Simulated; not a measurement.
# Infrared lines of CsCl

CsCl (space group Pm3̄m, No. 221), a = 3.969 Å. Zone-centre modes computed with LDA by linear response (a plane-wave cutoff of 420 eV and 6 × 6 × 6 k-points), at the computed lattice constants. Each line is drawn with a width of 4 cm⁻¹, chosen for the plot; the lines are those of transverse modes, and the longitudinal ones of polar modes lie higher.

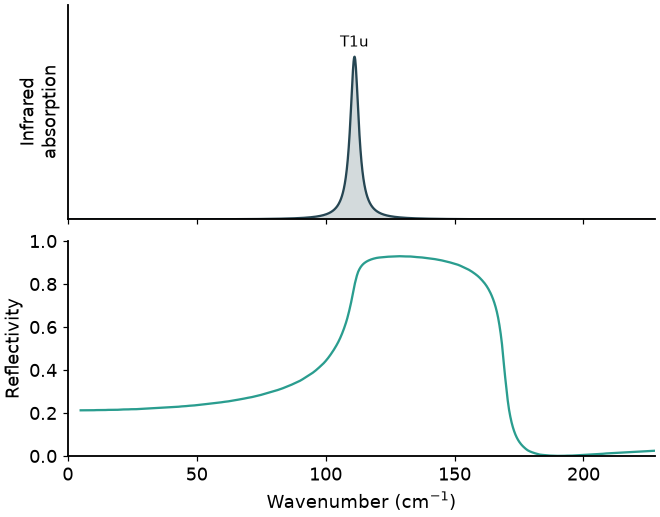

With two atoms in the primitive cell there are 3 optical modes. The two transverse ones lie at 111.2 cm⁻¹; the longitudinal one is lifted by its electric field. The vibrations raise the dielectric constant from 3.16 (electrons alone) to 7.31. By the Lyddane–Sachs–Teller relation the longitudinal partner of the single infrared mode then lies at 169 cm⁻¹. More than 80 % of the light is reflected from about 110 to 160 cm⁻¹: the reststrahlen band. The reflectivity treats each mode as an oscillator whose damping is assumed to be 2 % of its frequency.

Run time: 5.4 s on 4 threads of Arm Neoverse V2, shared host (DFPT phonons, LDA, CsCl, 2 atoms, k-mesh 6×6×6, cutoff 420 eV).
